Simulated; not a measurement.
# Energy of GaP along a strain of the cell

System: GaP (Imm2, 2 atoms in the cell).
Method: DFT PBEsol, scalar-relativistic, plane waves, PAW, PAW set soft_1, no spin polarisation.

The 5 runs differ only in the geometry, by a strain of the cell at fixed fractional positions. Against run 3, the strain is εxx = η, εxz = −0.07 η and εzz = η. The structure derives from an entry of the Crystallography Open Database.

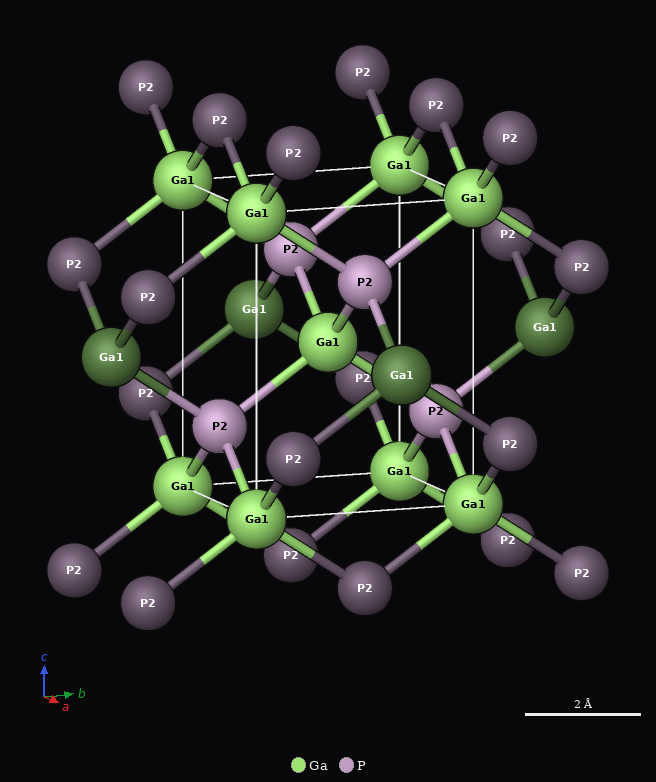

Figure 1. The structure of run 3 (ball-and-stick view of the cell 2 times as large as that of the calculation, set on its symmetry axes, seen slightly off an axis; neighbours outside the cell are drawn fainter; atoms are numbered from 1 in the order of the input).

## Input of run 3
```yaml
crystal:
  lattice:
    - [0.1994707695, 2.7194378942, 2.6832693702]
    - [2.8827401397, 0.0, 2.8827401397]
    - [2.6832693702, 2.7194378942, 0.1994707695]
  atoms:
    - { symbol: Ga, position: [0.0, 0.0, 0.0] }
    - { symbol: P, position: [0.75, 0.75, 0.75] }
basis:
  ecutwfc: 420
kpoints:
  mp_grid: { grid: [10, 10, 10] }
hamiltonian:
  xc: pbesol
  pseudopotentials: { kind: paw, paw: { folder: soft_1 } }
scf:
  occupations: { method: gaussian, width: 0.05 }
output:
  forces: true
  stress: true
  eigenvalues: true
```

Command:
```bash
dft run input.yaml --threads 1 --pin off --max-ram 2048MiB --backend cpu --events-out ev --progress --plain --runs-dir out
```

Lattice vectors (Å) and fractional positions of run 3:
```
   0.199471    2.719438    2.683269
   2.882740    0.000000    2.882740
   2.683269    2.719438    0.199471
Ga  0.000000  0.000000  0.000000
P   0.750000  0.750000  0.750000
```

Run 2 differs from it as follows:
```diff
-    - [0.1994707695, 2.7194378942, 2.6832693702]
-    - [2.8827401397, 0.0, 2.8827401397]
-    - [2.6832693702, 2.7194378942, 0.1994707695]
+    - [0.1994707695, 2.7194378942, 2.6468289024]
+    - [2.846299672, 0.0, 2.846299672]
+    - [2.6468289024, 2.7194378942, 0.1994707695]
```

## Results, with one run withheld

```csv
run,strain parameter η (%),"free energy per atom, from the lowest run given (meV)",pressure (GPa),gap on the mesh (eV)
1,−2.7210,98.05,11.84,0.12
2,−1.3656,?,?,?
3,0.0000,27.69,5.39,0.35
4,1.3554,9.07,2.72,0.45
5,4.0764,0.00,−1.72,0.64
```

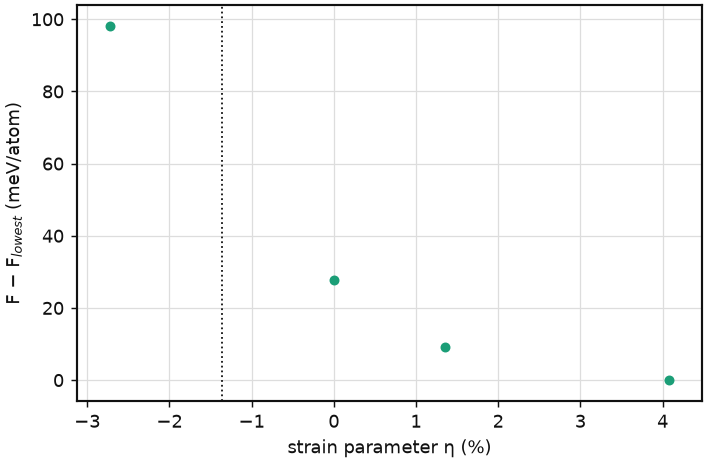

Figure 2. Free energy per atom of the runs given; the dotted line marks run 2.

What should run 2 give?

A quadratic polynomial in the coordinate, fitted to the 4 runs given, misses them by at most 0.45 meV per atom. With x = η − 0.6777, it reads F = 17.111 − 14.398 x + 2.7628 x² (meV per atom). At run 2 it gives 58.07 meV per atom, and the run itself gives 57.17. The fit has its minimum at η = 3.2834 %. So low a polynomial doesn't follow these energies more closely. The gap on the mesh goes, without turning, from 0.12 eV in run 1 to 0.64 eV in run 5; run 2 has 0.24 eV. These are gaps of this functional on this mesh, which can miss the band edges; they aren't the measured gap.

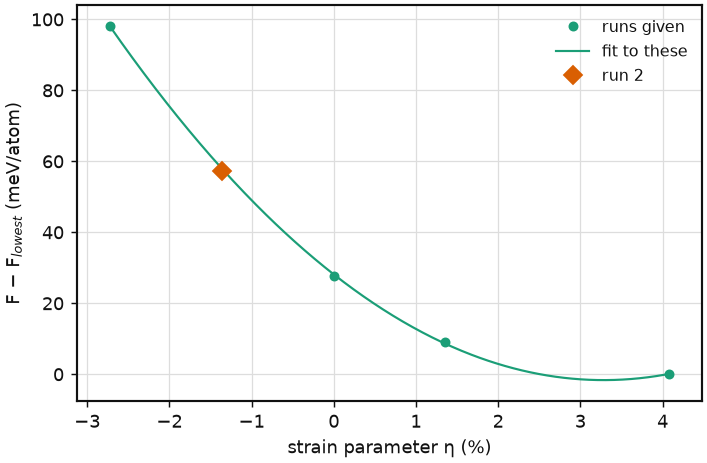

Figure 3. The fit and the withheld run.

## Output, shortened to warnings, some set-up lines, iterations and results (run 2)
```
Warning: [file] the record states the generating functional pbe (its physics header spells it `PBE`), which answers neither for hamiltonian.xc's functional nor for the pbesol family's — results may be inconsistent (PPs are generated against a specific XC)
Warning: [file] the record states the generating functional pbe (its physics header spells it `PBE`), which answers neither for hamiltonian.xc's functional nor for the pbesol family's — results may be inconsistent (PPs are generated against a specific XC)
Basis set: ecut = 420 eV, 747 PW (Γ), exchange–correlation on 54×54×54 points (8 copies of the dense FFT grid, shifted against one another)
Symmetry: 4 space group operations
k-points: 171 of 1000 (time reversal used)
Initial density: superposition of atomic densities (chi_scale 0.1, normalization cell, long waves kept (reshape's long-wave potential 0.00 eV rms))
[...]
SCF iter   1: F=—  HF=-4483.925763 eV  |F-HF|=—  |Δ(HF+E_count)|=         —  Δρ=4.82e-2  dr2=7.61e-1  ethr=3.10e-3  ⟨swp⟩=6.2  Hψ=15393  notcnv=0
SCF iter   2: F=—  HF=-4483.724176 eV  |F-HF|=—  |Δ(HF+E_count)|=   2.02e-1  Δρ=2.15e-2  dr2=9.31e-2  ethr=3.10e-3  ⟨swp⟩=2.5  Hψ=4688  notcnv=0
SCF iter   3: F=—  HF=-4483.716182 eV  |F-HF|=—  |Δ(HF+E_count)|=   7.99e-3  Δρ=5.68e-3  dr2=9.95e-3  ethr=5.17e-4  ⟨swp⟩=3.0  Hψ=4453  notcnv=0
SCF iter   4: F=—  HF=-4483.713458 eV  |F-HF|=—  |Δ(HF+E_count)|=   2.72e-3  Δρ=2.60e-3  dr2=1.07e-3  ethr=5.53e-5  ⟨swp⟩=2.0  Hψ=4446  notcnv=0
SCF iter   5: F=—  HF=-4483.713002 eV  |F-HF|=—  |Δ(HF+E_count)|=   4.56e-4  Δρ=4.19e-4  dr2=2.57e-5  ethr=5.93e-6  ⟨swp⟩=2.1  Hψ=3732  notcnv=0
SCF iter   6: F=—  HF=-4483.713007 eV  |F-HF|=—  |Δ(HF+E_count)|=   4.52e-6  Δρ=9.05e-5  dr2=1.41e-6  ethr=1.43e-7  ⟨swp⟩=2.2  Hψ=2730  notcnv=0
SCF iter   7: F=-4483.713007 eV  HF=-4483.713007 eV  |F-HF|=7.49e-9  |Δ(HF+E_count)|=   1.53e-7  Δρ=8.90e-6  dr2=1.68e-8  ethr=5.56e-10  ⟨swp⟩=5.1  Hψ=12554  notcnv=0
SCF 1 converged in 7 iterations: F = -4483.713007 eV  dr2 = 1.68e-8
SCF converged after 7 iterations
Free energy (F): -4483.713007 eV
Harris-Foulkes:  -4483.713007 eV  (|F-HF|=7.49e-9)
Internal energy: -4483.713007 eV  (E = F + TS)
E sigma→0 (E₀):  -4483.713007 eV
Entropy (-TS):   -0.000000 eV (-0.000 meV/atom)
Fermi energy:    8.451360 eV
--- Per-component energies (eV) ---
  E_band       = -48.477361
  E_kinetic    = 183.333405
  E_local      = -1641.520047  (includes V_loc(G=0)·N_el)
  E_nonlocal   = -58.905125
  E_hartree    = 1001.245492
  E_xc         = -136.380501
  E_vxc        = -118.902389  (∫ρ·V_xc dr)
  E_paw        = -2495.413818  (= ΣΔE_a)
  E_vpaw       = -414.972769  (= ΣTr[D̂ρ^β])
  E_aug_tail   = -0.000190  (compensation charges beyond the density's cutoff)
  E_ewald      = -1336.981297
  E_core_change = 0.909075  (= ΣΔE_core)
  E_smearing   = -0.000000  (= −TS)
  E_closure    = -0.000000  (closes the sum)
  Σ components = -4483.713007   (vs F -4483.713007, Δ=0.00e0)
--- Forces (eV/Å), atoms counted from 1 ---
  atom   1  Ga     0.00000000    -1.59463289     0.00000000
  atom   2  P     -0.00000000     1.59465035    -0.00000000
  max |Σ_I F_I| component: 1.75e-5 eV/Å
--- Stress (GPa, compression-positive) ---
        9.464551      -0.000000     -16.985155
       -0.000000       6.374368      -0.000000
      -16.985155      -0.000000       9.464551
  P = ⅓ Tr σ = 8.4345 GPa (84.345 kbar)
```

Warnings of the run: the PAW datasets were made with another functional.

Run times: 5 timed runs behind this (PBEsol single point; inputs of 2 atoms) took 16 to 19 s of wall time each (median 16 s), on one thread of Arm Neoverse N1. The hosts were shared with other jobs. The program was a development build.
